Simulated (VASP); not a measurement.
# The band structure of InPd, by element

InPd in the cubic space group Pm3̄m; a = 3.272 Å. Calculated in VASP with the LDA functional (10 × 10 × 10 k-points). The size of the dots shows how much of each state lies on each element, as shares of the weight projected on atoms.

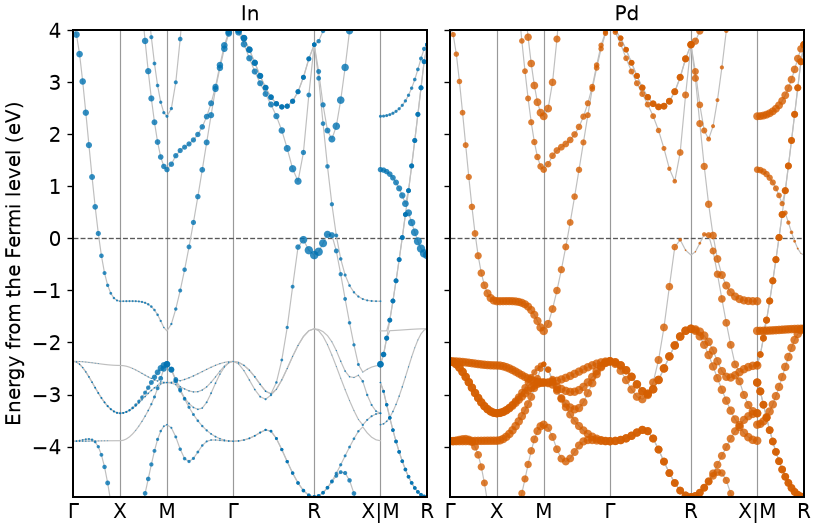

Within 0.3 eV of the Fermi level the states on these lines have 64 % of their weight on In and 36 % on Pd. No spin–orbit coupling is included, which for In changes the bands noticeably.

Run time: 15 s on 2 MPI ranks of Intel Xeon 6975P-C (Granite Rapids), shared host (VASP, SCF and bands, LDA, InPd, 2 atoms, k-mesh 10×10×10, cutoff 400 eV).
